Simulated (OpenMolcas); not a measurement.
# C3H5N (charge −1): single-point calculation (part 1 of 2)

- system: C3H5N (isocyanoethane), charge −1, multiplicity 2
- method: mPW1PW91/pcseg-2, UKS (OpenMolcas 26.06)

The geometry is that of the parent species in another charge or spin state. The geometry comes from this level: PBE0-D4/def2-TZVP.

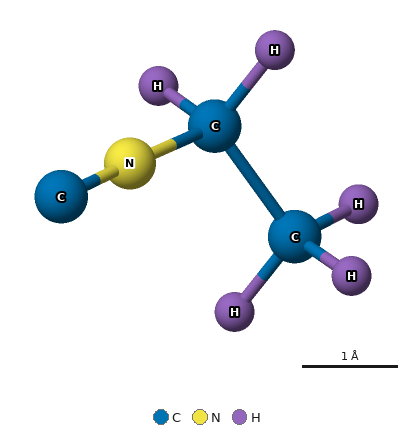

*The structure (ball-and-stick view, seen at a tilt).*

Bond lengths as drawn: C–C 1.52 Å, C–H 1.09 Å and C–N 1.16 to 1.42 Å.

## Input
```
>>> EXPORT MOLCAS_PRINT=2

&GATEWAY
 BasLib = $CurrDir
 Coord
 9
 bohr
 C      2.32937091     0.08830690    -4.28221388
 N      1.62323695     0.47910226    -2.23480901
 C      0.72217774     0.90723862     0.24938716
 C     -1.36937114    -0.92458630     0.95325345
 H      2.32026243     0.72988782     1.54611722
 H      0.05533118     2.85928791     0.35757398
 H     -0.69609952    -2.87064516     0.86543787
 H     -2.97170771    -0.73121063    -0.32866117
 H     -2.01316304    -0.53736252     2.87387659
 Basis = pcseg-2
 Group = NoSym
 RICD

&SEWARD

&SCF
 UHF
 Charge = -1
 Spin = 2
 KSDFT = HYB_GGA_XC_MPW1PW
 Thresholds = 0.0001 0.1 0.1 1
 PrOrbitals = 1 1
```

Hardware: 1 thread of Arm Neoverse V1, 24 GiB of memory available, shared host.

Launched with:
```bash
export MOLCAS_MEM=1860
pymolcas job.inp > job.log
```

## Output
```
--- Start Module: gateway ---

                                              &GATEWAY

                       available to each process: 1.9 GB of memory, 1 thread

 Basis Set     1 Label: C.PCSEG-2
 Basis set is read from library:.
 basistype.tbl is not found

 Basis Set     2 Label: N.PCSEG-2
 Basis set is read from library:.
 basistype.tbl is not found

 Basis Set     3 Label: C.PCSEG-2
 Basis set is read from library:.
 basistype.tbl is not found

 Basis Set     4 Label: H.PCSEG-2
 Basis set is read from library:.
 basistype.tbl is not found

++    Symmetry information:
      ---------------------

                    Character Table for C1

                             E
                    a        1  x, y, xy, Rz, z, xz, Ry, yz, Rx, I
--

++    Basis set information:
      ----------------------

      Basis set label: C.PCSEG-2.........

      Electronic valence basis set:
      ------------------
      Associated Effective Charge   6.000000 au
      Associated Actual Charge      6.000000 au
      Nuclear Model: Point charge

      Shell  nPrim  nBasis  Cartesian Spherical Contaminant
         s      11       4        X
         p       6       3        X
         d       2       2                 X
         f       1       1                 X

      Basis set label: N.PCSEG-2.........

      Electronic valence basis set:
      ------------------
      Associated Effective Charge   7.000000 au
      Associated Actual Charge      7.000000 au
      Nuclear Model: Point charge

      Shell  nPrim  nBasis  Cartesian Spherical Contaminant
         s      11       4        X
         p       6       3        X
         d       2       2                 X
         f       1       1                 X

      Basis set label: C.PCSEG-2.........

      Electronic valence basis set:
      ------------------
      Associated Effective Charge   6.000000 au
      Associated Actual Charge      6.000000 au
      Nuclear Model: Point charge

      Shell  nPrim  nBasis  Cartesian Spherical Contaminant
         s      11       4        X
         p       6       3        X
         d       2       2                 X
         f       1       1                 X

      Basis set label: H.PCSEG-2.........

      Electronic valence basis set:
      ------------------
      Associated Effective Charge   1.000000 au
      Associated Actual Charge      1.000000 au
      Nuclear Model: Point charge

      Shell  nPrim  nBasis  Cartesian Spherical Contaminant
         s       6       3        X
         p       2       2        X
         d       1       1                 X
--

++    Molecular structure info:
      -------------------------

                    ************************************************
                    **** Cartesian Coordinates / bohr, angstrom ****
                    ************************************************

     Center  Label                x              y              z                     x              y              z
        1      C1               2.329371       0.088307      -4.282214              1.232650       0.046730      -2.266050
        2      N2               1.623237       0.479102      -2.234809              0.858980       0.253530      -1.182610
        3      C3               0.722178       0.907239       0.249387              0.382160       0.480090       0.131970
        4      C4              -1.369371      -0.924586       0.953253             -0.724640      -0.489270       0.504440
        5      H5               2.320262       0.729888       1.546117              1.227830       0.386240       0.818170
        6      H6               0.055331       2.859288       0.357574              0.029280       1.513070       0.189220
        7      H7              -0.696100      -2.870645       0.865438             -0.368360      -1.519080       0.457970
        8      H8              -2.971708      -0.731211      -0.328661             -1.572560      -0.386940      -0.173920
        9      H9              -2.013163      -0.537363       2.873877             -1.065320      -0.284360       1.520790

                    ***************************************
                    *    InterNuclear Distances / bohr    *
                    ***************************************

               1 C1            2 N2            3 C3            4 C4            5 H5            6 H6
    1 C1       0.000000
    2 N2       2.200730        0.000000
    3 C3       4.877410        2.677021        0.000000
    4 C4       6.489743        4.592362        2.868028        0.000000
    5 H5       5.863544        3.852810        2.065632        4.086829        0.000000
    6 H6       5.863209        3.852799        2.065644        4.086847        3.328197        0.000000
    7 H7       6.663872        5.119732        4.082087        2.061104        4.746114        5.801268
    8 H8       6.663604        5.119743        4.082088        2.061112        5.801254        4.746110
    9 H9       8.393968        6.352580        4.056711        2.062330        4.706107        4.706132

               7 H7            8 H8            9 H9
    7 H7       0.000000
    8 H8       3.343867        0.000000
    9 H9       3.348536        3.348527        0.000000

                    *******************************************
                    *    InterNuclear Distances / angstrom    *
                    *******************************************

               1 C1            2 N2            3 C3            4 C4            5 H5            6 H6
    1 C1       0.000000
    2 N2       1.164576        0.000000
    3 C3       2.581014        1.416618        0.000000
    4 C4       3.434224        2.430173        1.517695        0.000000
    5 H5       3.102854        2.038819        1.093086        2.162657        0.000000
    6 H6       3.102677        2.038814        1.093092        2.162666        1.761206        0.000000
    7 H7       3.526369        2.709246        2.160147        1.090689        2.511536        3.069899
    8 H8       3.526228        2.709252        2.160148        1.090693        3.069892        2.511533
    9 H9       4.441896        3.361641        2.146719        1.091338        2.490365        2.490378

               7 H7            8 H8            9 H9
    7 H7       0.000000
    8 H8       1.769498        0.000000
    9 H9       1.771969        1.771964        0.000000

                    **************************************
                    *    Valence Bond Angles / degree    *
                    **************************************
                          Atom centers                 Phi
                      1 C1       2 N2       3 C3       178.64
                      2 N2       3 C3       4 C4       111.78
                      2 N2       3 C3       5 H5       107.96
                      2 N2       3 C3       6 H6       107.96
                      4 C4       3 C3       5 H5       110.81
                      4 C4       3 C3       6 H6       110.81
                      5 H5       3 C3       6 H6       107.34
                      3 C3       4 C4       7 H7       110.76
                      3 C3       4 C4       8 H8       110.76
                      3 C3       4 C4       9 H9       109.65
                      7 H7       4 C4       8 H8       108.42
                      7 H7       4 C4       9 H9       108.60
                      8 H8       4 C4       9 H9       108.60

           ***************************************************************
           *              Valence Dihedral Angles / degree               *
           ***************************************************************
                    Atom centers                       Phi1     Phi2     Theta
           1 C1       2 N2       3 C3       4 C4        178.64   111.78     0.62
           1 C1       2 N2       3 C3       5 H5        178.64   107.96   122.74
           1 C1       2 N2       3 C3       6 H6        178.64   107.96  -121.51
           2 N2       3 C3       4 C4       7 H7        111.78   110.76    60.17
           2 N2       3 C3       4 C4       8 H8        111.78   110.76   -60.17
           2 N2       3 C3       4 C4       9 H9        111.78   109.65  -180.00
           5 H5       3 C3       4 C4       7 H7        110.81   110.76   -60.31
           5 H5       3 C3       4 C4       8 H8        110.81   110.76   179.36
           5 H5       3 C3       4 C4       9 H9        110.81   109.65    59.52
           6 H6       3 C3       4 C4       7 H7        110.81   110.76  -179.36
           6 H6       3 C3       4 C4       8 H8        110.81   110.76    60.31
           6 H6       3 C3       4 C4       9 H9        110.81   109.65   -59.52
--

            Nuclear Potential Energy            105.71564471 au

--- Stop Module: gateway /rc=_RC_ALL_IS_WELL_ ---

--- Start Module: seward ---

                                              &SEWARD

                       available to each process: 1.9 GB of memory, 1 thread

               SEWARD will generate:
                  Multipole Moment integrals up to order  2
                  Kinetic Energy integrals
                  Nuclear Attraction integrals (point charge)
                  One-Electron Hamiltonian integrals
                  Velocity integrals
                  Orbital angular momentum around (  0.7192   0.1273  -1.1426 )
                  Velocity quadrupole around (  0.7192   0.1273  -1.1426 )
                  RI decomposed two-electron repulsion integrals stored Cholesky style
                   - acCD auxiliary basis
                   - CD Threshold:   1.00E-04

                   Integrals are discarded if absolute value <: 1.00E-14
                   Integral cutoff threshold is set to       <: 1.00E-16

            Nuclear Potential Energy            105.71564471 au

      Basis set specifications :
      Symmetry species         a
      Basis functions          190

--- Stop Module: seward /rc=_RC_ALL_IS_WELL_ ---
--- Module seward spent 5 seconds ---

--- Start Module: scf ---

                                                &SCF

                       available to each process: 1.9 GB of memory, 1 thread

++    Input section:
      --------------

      Header of the integral files:

      Cartesian coordinates in angstrom:
      -----------------------------------------------------
      No.  Label        X            Y            Z
      -----------------------------------------------------
       1   C1         1.23265000   0.04673000  -2.26605000
       2   N2         0.85898000   0.25353000  -1.18261000
       3   C3         0.38216000   0.48009000   0.13197000
       4   C4        -0.72464000  -0.48927000   0.50444000
       5   H5         1.22783000   0.38624000   0.81817000
       6   H6         0.02928000   1.51307000   0.18922000
       7   H7        -0.36836000  -1.51908000   0.45797000
       8   H8        -1.57256000  -0.38694000  -0.17392000
       9   H9        -1.06532000  -0.28436000   1.52079000
      -----------------------------------------------------
      Nuclear repulsion energy =  105.71564471
--

++    Orbital specifications:
      -----------------------

      Symmetry species               1
                                     a
      Frozen orbitals                0
      Start temperature = 0.500
      End temperature   = 0.010
      Temperature Factor= 0.460
      Deleted orbitals               0
      Total number of orbitals     190
      Number of basis functions    190
--

      Molecular charge                          -1.000

      Numerical integration parameters
      --------------------------------
      Radial quadrature type:                         MHL
      Size of radial grid:                            75
      Lebedev angular grid:                           29
      Angular grid pruned with the crowding factor:  3.00E+00
                                 and fading factor:  6.00E+00
      Screening threshold for integral computation:   1.00E-11
      Radial quadrature accuracy:                     1.00E-25
      Maximum batch size:                             128
      AO values are stored on disk
      The same grid will be used for all iterations.

      DFT functional specifications
      -----------------------------
      Using Libxc version: 6.2.2
      Please cite the following reference:
      S. Lehtola, C. Steigemann, M. J.T. Oliveira, and M. A.L. Marques.,  SoftwareX 7, 1–5 (2018) doi:10.1016/j.softx.2017.11.002

      * mPW1PW

++    Optimization specifications:
      ----------------------------

      SCF Algorithm: LK-RI/DF USCF
      LK screening threshold:                     4.50E-02
      Local-Exchange (LK) algorithm.
       - the density matrix is decomposed
      The actual AO density is used
      Number of density matrices in core                 5
      Maximum number of NDDO SCF iterations            400
      Maximum number of HF SCF iterations              400
      Threshold for SCF energy change             1.00E-04
      Threshold for density matrix                1.00E-01
      Threshold for Fock matrix                   1.00E-01
      Threshold for linear dependence             1.00E-09
      Threshold at which DIIS is turned on        1.50E-01
      Maximum depth in the DIIS procedure                5
      Maximum depth in the BFGS Hessian update          30
      Threshold at which QNR/C2DIIS is turned on  7.50E-02
      Threshold for Norm(delta) (QNR/C2DIIS)      1.00E+00
      All orbitals punched on: UHFORB
--

      Input vectors read from INPORB
      Orbital file label: *Guess orbitals

++ Convergence information
                               UHF [...]      iterations: Energy and convergence statistics

Iter     Tot. [...]      One-elec.       Two-elec.     Energy      Max Dij or  Max Fij      DNorm      TNorm      AccCon     Time
         Energy          Energy          Energy        Change      Delta Norm                                                in Sec.
   1  -166.094155959  -462.749445661   190.939644997   0.00E+00    2.21E-01*   6.87E-01*    7.64E+00   1.84E+02   None        10.
   2  -166.209102488  -435.237886726   163.313139533  -1.15E-01*   1.71E-01*   1.09E-01*    2.31E+02   1.70E+02   EDIIS        7.
   3  -170.472257294  -474.047875026   197.859973026  -4.26E+00*   5.01E-01*   2.80E-01*    1.26E+01   1.88E+02   EDIIS        6.
   4  -167.444563765  -438.331845663   165.171637194   3.03E+00*   1.48E-01*   1.40E-01*    4.80E+01   1.69E+02   EDIIS        5.
   5  -171.857394373  -459.869576783   182.296537705  -4.41E+00*   3.54E-01*   7.13E-02     2.08E+01   1.81E+02   EDIIS        4.
   6  -171.701523797  -469.164625135   191.747456633   1.56E-01*   4.55E-02    7.30E-02     2.00E+01   1.85E+02   EDIIS        4.
   7  -171.987805419  -464.534362048   186.830911924  -2.86E-01*   5.40E-02    2.10E-02     2.88E+01   1.83E+02   EDIIS        3.
   8  -171.987540649  -462.797933944   185.094748590   2.65E-04*   2.30E-02    1.38E-02     3.27E+01   1.82E+02   EDIIS        3.

       Fermi aufbau procedure completed!
      nOcc(alpha)=   16
      nOcc(beta) =   15

   9  -171.994826765  -463.787148944   186.076677474  -7.29E-03*   2.54E-02    4.59E-03     3.11E+01   1.83E+02   c2DIIS       3.
  10  -171.994603114  -463.669272346   185.959024526   2.24E-04*   1.10E-01    5.46E-03     3.12E+01   1.82E+02   QNRc2DIIS    3.
  11  -171.992975840  -463.911882675   186.203262130   1.63E-03*   7.24E-02    1.20E-02     3.15E+01   1.83E+02   QNRc2DIIS    3.
  12  -171.995036447  -463.690735658   185.980054506  -2.06E-03*   9.75E-03    4.33E-04     3.14E+01   1.82E+02   QNRc2DIIS    3.
  13  -171.995041271  -463.734107487   186.023421511  -4.82E-06    1.13E-02    2.59E-04     3.14E+01   1.82E+02   QNRc2DIIS    3.

       Convergence after  13 Iterations
--

 *****************************************************************************************************************************
 *                                             SCF/KS-DFT Program, Final results                                             *
 *                                                       Final Results                                                       *
 *****************************************************************************************************************************
```

Cost: the OpenMolcas run behind this (9 atoms in its input) took 66 s on one thread of Arm Neoverse V1. The machine was shared with other jobs.
